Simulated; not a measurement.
## Run report: Cs₂NaYBr₆, single-point calculation

Cs₂NaYBr₆ (Fm-3m, 10 atoms in the cell), computed with DFT PBE, scalar-relativistic, plane waves, PAW, no spin polarisation.

The structure derives from an entry of the Crystallography Open Database. Figures and captions count atoms from 1; the log counts them from 0 in places.

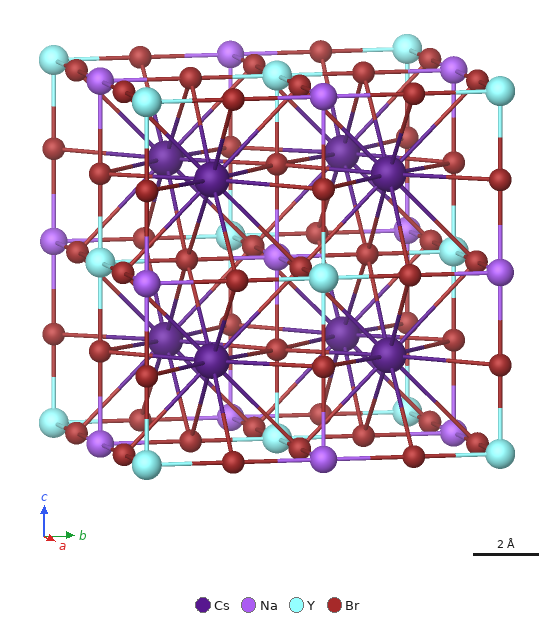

Figure 1. The structure (ball-and-stick view of the cell 4 times as large as that of the calculation, set on its symmetry axes, seen slightly off an axis). An atom can appear more than once, as a periodic image.

**The input**
```yaml
crystal:
  lattice:
    - [0.0, 5.65235, 5.65235]
    - [5.65235, 0.0, 5.65235]
    - [5.65235, 5.65235, 0.0]
  atoms:
    - { symbol: Cs, position: [0.25, 0.25, 0.25] }
    - { symbol: Cs, position: [0.75, 0.75, 0.75] }
    - { symbol: Na, position: [0.5, 0.5, 0.5] }
    - { symbol: "Y", position: [0.0, 0.0, 0.0] }
    - { symbol: Br, position: [0.7554, 0.2446, 0.2446] }
    - { symbol: Br, position: [0.2446, 0.7554, 0.2446] }
    - { symbol: Br, position: [0.2446, 0.7554, 0.7554] }
    - { symbol: Br, position: [0.7554, 0.2446, 0.7554] }
    - { symbol: Br, position: [0.2446, 0.2446, 0.7554] }
    - { symbol: Br, position: [0.7554, 0.7554, 0.2446] }
basis:
  ecutwfc: 420
  fft_grid_basis: typed
kpoints:
  mp_grid: { grid: [4, 4, 4] }
hamiltonian:
  xc: pbe
  pseudopotentials: { kind: paw }
scf:
  occupations: { method: gaussian, width: 0.05 }
output:
  forces: true
  stress: true
  eigenvalues: true
  bader: true
  write_density: true
  volumetric_format: npy
  elf: true
```

Launch command:
```bash
dft run input.yaml --threads 2 --pin off --max-ram 4096MiB --backend cpu --events-out ev --progress --plain --runs-dir out
```

**What the program printed**
```
Engine: dft, aarch64-unknown-linux-gnu
Pseudopotentials: kind: paw
Pseudopotential: Cs, paw, valence charge 9, recommended cutoff 420 eV (normal), Cs.paw
Pseudopotential: Na, paw, valence charge 9, recommended cutoff 420 eV (normal), Na.paw
Pseudopotential: Y, paw, valence charge 11, recommended cutoff 420 eV (normal), Y.paw
Pseudopotential: Br, paw, valence charge 7, recommended cutoff 420 eV (normal), Br.paw
Functional definition: PBE
  parameter kappa = 0.804
  parameter beta = 0.06672455060314922
  exchange = pbe_x(kappa = kappa, mu = beta*pi^2/3)
  correlation = pbe_c(beta = beta)
Crystal: 10 atoms, lattice volume = 361.175 Å³
Basis set: ecut = 420 eV, 7119 PW (Γ), exchange–correlation on 108×108×108 points (8 copies of the dense FFT grid, shifted against one another)
Bands: 50, of which v1, the nominal top of the filled ones, is band 40 counted from 1 (39 counted from 0)
Symmetry: 48 space group operations
Space group: Fm-3m (ITA 225), of the structure as read, at distance tolerance 7.1e-5 Å
k-points: 8 of 64
Non-local potential: Cs, projectors of the file, l = 0: 3, l = 1: 2, l = 2: 2, l = 3: 2
Non-local potential: Na, projectors of the file, l = 0: 3, l = 1: 2, l = 2: 1
Non-local potential: Y, projectors of the file, l = 0: 3, l = 1: 2, l = 2: 2, l = 3: 1
Non-local potential: Br, projectors of the file, l = 0: 2, l = 1: 2, l = 2: 2
PAW form: soft (Blöchl's): semilocal exchange-correlation on the pseudo side does not see the compensation charge
PAW one-centre angular grid: Cs, 194 points (default); XC on 64 Gauss nodes
PAW one-centre angular grid: Na, 110 points (default); XC on 64 Gauss nodes
PAW one-centre angular grid: Y, 590 points (default); XC on 64 Gauss nodes
PAW one-centre angular grid: Br, 110 points (default); XC on 64 Gauss nodes
Initial density: superposition of atomic densities (neutral atoms: chi_scale 0, normalization atom), corrected by the library's trained network
Initial wavefunctions: pseudopotential atomic-orbital guess
Functional: x = pbe(κ = 0.804, μ = 0.2195149727645171), c = pbe(β = 0.06672455060314922)
SCF iter   1: F=—  HF=-33394.266211 eV  |F-HF|=—  |Δ(HF+E_count)|=         —  Δρ=2.67e-4  dr2=1.70e-4  ethr=1.77e-3  ⟨swp⟩=11.6  Hψ=2221  notcnv=0  defer=4
preconditioner: auto → Resta (q_TF=auto, 2.122 Å⁻¹)  ε∞=3.1  [insulator: Δε(μ)=4.249 eV  Ē_g=10.380 eV  σ=0.050 eV  W_gap=1.00  n_scr=58 (ndim 8)  ℏωp=15.1 eV  f_vac=0.028  D(μ)=0.00/eV (n_scr^D=0)  ε∞_Penn≈3.1]
SCF iter   2: F=—  HF=-33394.269657 eV  |F-HF|=—  |Δ(HF+E_count)|=   3.45e-3  Δρ=1.97e-4  dr2=2.66e-4  ethr=2.13e-7  ⟨swp⟩=3.6  Hψ=1057  notcnv=0  defer=12
SCF iter   3: F=—  HF=-33394.269697 eV  |F-HF|=—  |Δ(HF+E_count)|=   3.95e-5  Δρ=1.25e-4  dr2=7.71e-5  ethr=2.13e-7  ⟨swp⟩=2.0  Hψ=423  notcnv=0  defer=12
SCF iter   4: F=—  HF=-33394.269759 eV  |F-HF|=—  |Δ(HF+E_count)|=   6.25e-5  Δρ=3.84e-5  dr2=1.04e-5  ethr=9.64e-8  ⟨swp⟩=2.0  Hψ=635  notcnv=0  defer=12
SCF iter   5: F=—  HF=-33394.269758 eV  |F-HF|=—  |Δ(HF+E_count)|=   1.11e-6  Δρ=1.75e-5  dr2=2.48e-6  ethr=1.30e-8  ⟨swp⟩=2.0  Hψ=410  notcnv=0  defer=12
SCF iter   6: F=—  HF=-33394.269758 eV  |F-HF|=—  |Δ(HF+E_count)|=   4.37e-7  Δρ=8.03e-6  dr2=4.87e-7  ethr=3.09e-9  ⟨swp⟩=2.0  Hψ=422  notcnv=0  defer=12
SCF iter   7: F=-33394.269758 eV  HF=-33394.269758 eV  |F-HF|=5.43e-8  |Δ(HF+E_count)|=   1.07e-7  Δρ=2.92e-6  dr2=6.89e-8  ethr=1.25e-10  ⟨swp⟩=13.2  Hψ=2104  notcnv=0
SCF 1 converged in 7 iterations: F = -33394.269758 eV  dr2 = 6.89e-8
  greatest PAW one-centre occupation: 0.999 electrons in one spin orbital (limit 2), on the Na atom at site 2 (counted from 0), in its partial waves of l = 0
```

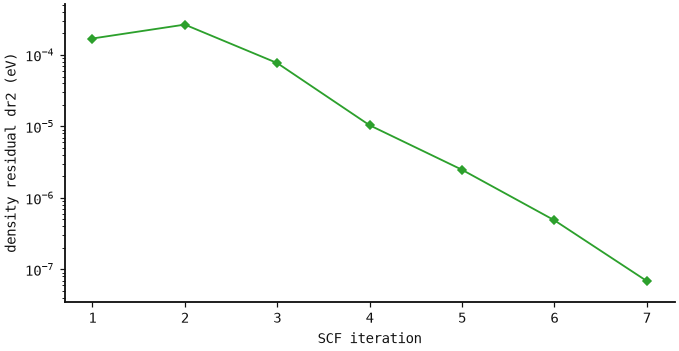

Figure 2. Convergence of the self-consistent field: density residual dr2 against the SCF iteration. The residual falls almost steadily, with no more than small rises.

```
SCF converged after 7 iterations
Free energy (F): -33394.269758 eV
Harris-Foulkes:  -33394.269758 eV  (|F-HF|=5.43e-8)
Internal energy: -33394.269758 eV  (E = F + TS)
E sigma→0 (E₀):  -33394.269758 eV
Fermi energy:    4.454448 eV
--- Per-component energies (eV) ---
  E_band       = -605.542641
  E_kinetic    = 1514.668107
  E_local      = -4306.153045  (includes V_loc(G=0)·N_el)
  E_nonlocal   = 646.881909
  E_hartree    = 1435.944563
  E_xc         = -2152.620317
  E_vxc        = -1129.217110  (∫ρ·V_xc dr)
  E_paw        = -26701.321617  (= ΣΔE_a)
  E_vpaw       = -203.610852  (= ΣTr[D̂ρ^β])
  E_aug_tail   = -0.000023  (compensation charges beyond the density's cutoff)
  E_ewald      = -3831.669334
  E_smearing   = -0.000000  (= −TS)
  E_closure    = -0.000000  (closes the sum)
  Σ components = -33394.269758   (vs F -33394.269758, Δ=0.00e0)
--- Forces (eV/Å), atoms counted from 1 ---
  atom   1  Cs     0.00000000    -0.00000000     0.00000000
  atom   2  Cs     0.00000000     0.00000000     0.00000000
  atom   3  Na     0.00000000    -0.00000000    -0.00000000
  atom   4  Y     -0.00000000     0.00000000     0.00000000
  atom   5  Br     0.09312899     0.00000000    -0.00000000
  atom   6  Br     0.00000000     0.09312899     0.00000000
  atom   7  Br    -0.09312899    -0.00000000     0.00000000
  atom   8  Br    -0.00000000    -0.09312899    -0.00000000
  atom   9  Br    -0.00000000    -0.00000000     0.09312899
  atom  10  Br     0.00000000    -0.00000000    -0.09312899
  max |Σ_I F_I| component: 5.67e-17 eV/Å
--- Stress (GPa, compression-positive) ---
        0.998664       0.000000      -0.000000
        0.000000       0.998664       0.000000
        0.000000      -0.000000       0.998664
  P = ⅓ Tr σ = 0.9987 GPa (9.987 kbar)
--- Band table (eV; the first three rows and the last of 8) ---
  k-point 0: bands = ["-47.6107", "-38.8710", "-19.5336", "-19.5336", "-19.5336", "-18.9108", "-18.9108", "-18.9108", "-17.3219", "-17.3163", "-10.7818", "-10.4351", "-10.4351", "-10.4117", "-10.4117", "-10.4117", "-4.2137", "-4.2137", "-4.2137", "-4.1493", "-4.1493", "-4.1493", "-0.6426", "0.5725", "0.5725", "0.5725", "0.6930", "0.6930", "0.6930", "0.8048", "0.8048", "1.7234", "1.7234", "1.7234", "2.0804", "2.0804", "2.0804", "2.3275", "2.3275", "2.3275", "6.5814", "6.5814", "6.5814", "6.8790", "8.0179", "8.0179", "8.3696", "8.3696", "8.3696", "8.6150"]
  k-point 1: bands = ["-47.6107", "-38.8710", "-19.5336", "-19.5336", "-19.5336", "-18.9109", "-18.9108", "-18.9108", "-17.3209", "-17.3170", "-10.7446", "-10.4619", "-10.4619", "-10.4605", "-10.3857", "-10.3857", "-4.1954", "-4.1954", "-4.1713", "-4.1496", "-4.1496", "-4.1279", "-0.4566", "0.4104", "0.5029", "0.5029", "0.6730", "0.7714", "0.7714", "0.9418", "0.9418", "1.5629", "1.5629", "1.6549", "1.7984", "2.0373", "2.0373", "2.1711", "2.1711", "2.2343", "6.6606", "6.7226", "6.7226", "7.4710", "8.3929", "8.3929", "8.5192", "8.5489", "8.5489", "9.0113"]
  k-point 2: bands = ["-47.6107", "-38.8710", "-19.5336", "-19.5336", "-19.5336", "-18.9109", "-18.9108", "-18.9108", "-17.3188", "-17.3187", "-10.6875", "-10.5292", "-10.4768", "-10.4768", "-10.3716", "-10.3716", "-4.1651", "-4.1651", "-4.1618", "-4.1618", "-4.1179", "-4.1161", "-0.1716", "0.1922", "0.4625", "0.4625", "0.7496", "0.9211", "0.9211", "1.0238", "1.0238", "1.1278", "1.3761", "1.3761", "1.9420", "1.9875", "1.9875", "2.0151", "2.0151", "2.0727", "6.7240", "6.8408", "6.8408", "8.3677", "8.4188", "8.6176", "8.6176", "8.9913", "8.9913", "9.2253"]
  k-point 7: bands = ["-47.6107", "-38.8710", "-19.5336", "-19.5336", "-19.5336", "-18.9108", "-18.9108", "-18.9108", "-17.3187", "-17.3187", "-10.6655", "-10.5742", "-10.4589", "-10.4175", "-10.4175", "-10.3876", "-4.1465", "-4.1465", "-4.1444", "-4.1414", "-4.1217", "-4.1196", "-0.0011", "0.0047", "0.6081", "0.6307", "0.6307", "0.8270", "0.8270", "0.9620", "1.0741", "1.4418", "1.4418", "1.6197", "1.6308", "1.6674", "1.6674", "1.7690", "2.0739", "2.0739", "6.8621", "6.8621", "7.1100", "7.8093", "8.6757", "9.2150", "9.2150", "9.2640", "9.5233", "9.5233"]
--- Bader charges: 10 sites ---
  site symbol  charge [e]  shift [e]
     0     Cs      0.8644     0.0000
     1     Cs      0.8644     0.0000
     2     Na      0.8594     0.0002
     3      Y      1.9998     0.0001
     4     Br     -0.7647     0.0000
     5     Br     -0.7647     0.0000
     6     Br     -0.7647     0.0000
     7     Br     -0.7647     0.0000
     8     Br     -0.7647     0.0000
     9     Br     -0.7647     0.0000
  estimated error of the sums over rays = 4.3e-4 e
```

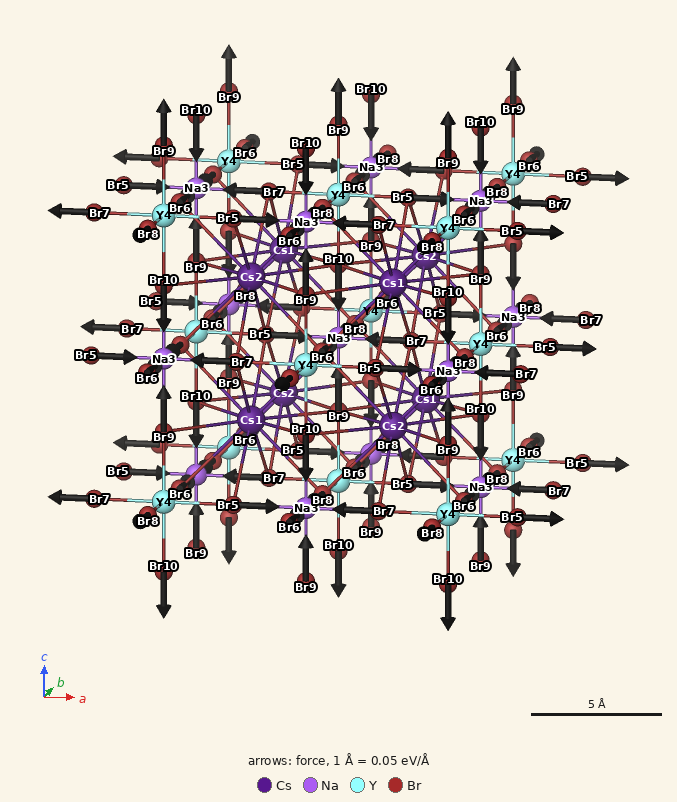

Figure 3. Forces on the atoms as black arrows (ball-and-stick view of the cell 4 times as large as that of the calculation, set on its symmetry axes, seen slightly off an axis; bonded neighbours outside the cell are drawn too; atoms are numbered from 1 in the order of the input). The largest act on all 6 Br atoms (0.09 eV/Å). The geometry is not a stationary point of this energy.

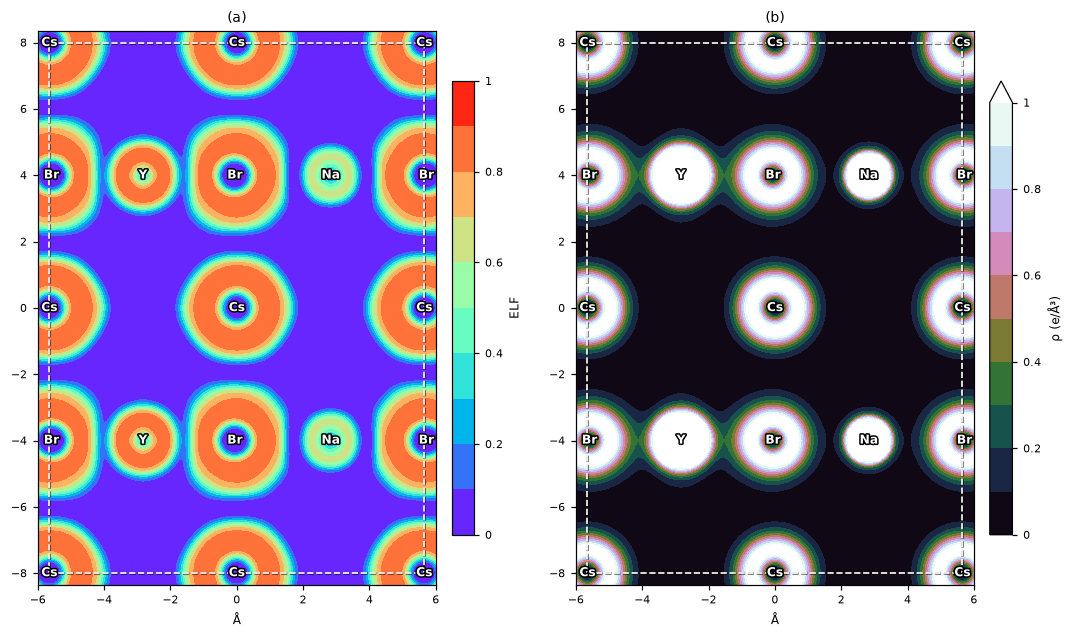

Figure 4. (a) electron localisation function; (b) valence charge density (pseudo) on the (011) plane of the conventional cell. Atoms in the plane: Cs, Na, Y and Br. Y–Br (2.77 Å): ρ is about 0.31 e/Å³ halfway; the ELF is about 0.35 at the midpoint. Na–Br (2.89 Å): ρ is about 0.15 e/Å³ halfway; the ELF is about 0.50 at the midpoint (two separate closed shells). Cs–Br (4.00 Å): the density is about 0.03 e/Å³ at the midpoint; the ELF is about 0 at the midpoint (a closed-shell, largely ionic contact). Away from the nuclei the density in this plane falls to 0.005 e/Å³ at its lowest. The strong features right at Cs, Na and Y lie inside the PAW spheres (semicore, d or f shells) and say nothing about bonding. Core electrons are frozen (PAW), so the fields are smoothed inside the atomic spheres.

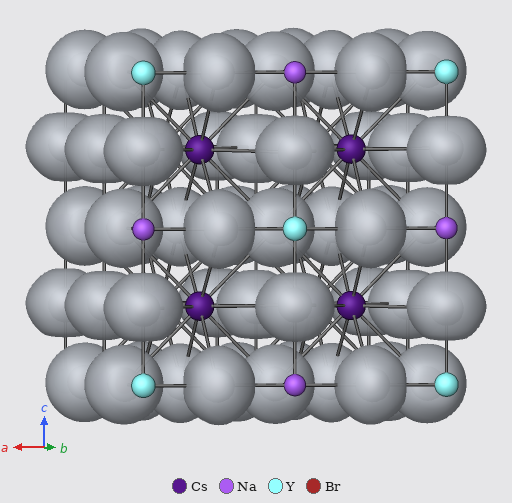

Figure 5. Isosurface of the electron localisation function at 0.7 (grey), seen at an oblique angle. Core shells and regions of very low density are left out. Sticks mark near contacts. The outline is the cell set on symmetry axes. Values along the shortest contacts: Y–Br (2.77 Å): the ELF is about 0.35 at the midpoint. Na–Br (2.89 Å): the ELF is about 0.50 at the midpoint, which marks a closed-shell, largely ionic contact.

**Key numbers**

```csv
quantity,value
outcome,converged
space group (tolerance 0.01 Å),Fm-3m (225)
electrons treated,80
free energy,−33394.2698 eV
Fermi energy,4.454 eV
gap on the k-point mesh,4.25 eV
pressure,1.00 GPa
largest force (length of the vector),0.093 eV/Å
hardware,"2 threads of Arm Neoverse N1, 98 GiB of memory available, shared host"
wall time,55 s (CPU time 1.8 min)
peak memory,0.68 GiB
```
